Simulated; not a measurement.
# Charge states of V_Cl in SrCl₂

A Cl vacancy (V_Cl) in SrCl₂ (Fm3̄m), in a supercell of 81 atoms. The total energies were computed with LDA. Zero on the horizontal axis is the valence edge.

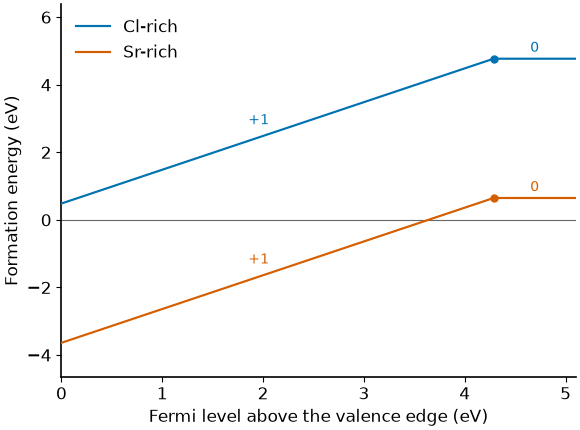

From the valence edge to the conduction edge the lowest charge state goes +1 → 0. The transition level is ε(+1/0) = 4.29 eV above the valence edge. Going from Cl-rich to Sr-rich conditions lowers all formation energies by 4.12 eV and leaves the transition levels where they are. Under Sr-rich conditions the energy falls below zero for some positions of the Fermi level, where the crystal would take up the defect by itself. Compounds other than the host aren't considered in these limits. Charge states from +1 to 0 were run. The corrections for finite cell size reach 0.11 eV. LDA gives a gap of 5.10 eV, probably less than the measured one, and it can misplace deep levels by an eV or more.

Measured cost of this study's runs, whether or not they are used above, all on 4 threads of Intel Xeon Platinum 8488C (Sapphire Rapids), shared host:

| run | level | formula | atoms | charge | k-mesh | cutoff | wall time |
| --- | --- | --- | --- | --- | --- | --- | --- |
| relaxation of atoms | LDA | Sr27Cl53 | 80 | +1 | 1×1×1 | 420 eV | 72 s |
| relaxation of atoms | LDA, spin-polarised | Sr27Cl53 | 80 | 0 | 1×1×1 | 420 eV | 2.2 min |
| SCF | LDA | SrCl2 | 3 in the unit cell | 0 | 1×1×1 | 420 eV | 30 s |
| SCF | LDA | Sr27Cl53 | 80 | +1 | 1×1×1 | 420 eV | 33 s |
| SCF | LDA, spin-polarised | Sr27Cl53 | 80 | 0 | 1×1×1 | 420 eV | 64 s |
| SCF and fields at the nuclei | LDA, spin-polarised | Sr27Cl53 | 80 | 0 | 1×1×1 | 420 eV | 80 s |
| SCF | LDA | SrCl2 | 81 | 0 | 1×1×1 | 420 eV | 33 s |
| SCF and bands | LDA | SrCl2 | 3 | 0 | 7×7×7 | 420 eV | 1.5 s |
| place-levels (post-processing) | LDA | Sr27Cl53 | 80 | 0 | – | – | 0.29 s |

Each time is that of one step. Some steps read the files of earlier runs, which need not all be listed here.
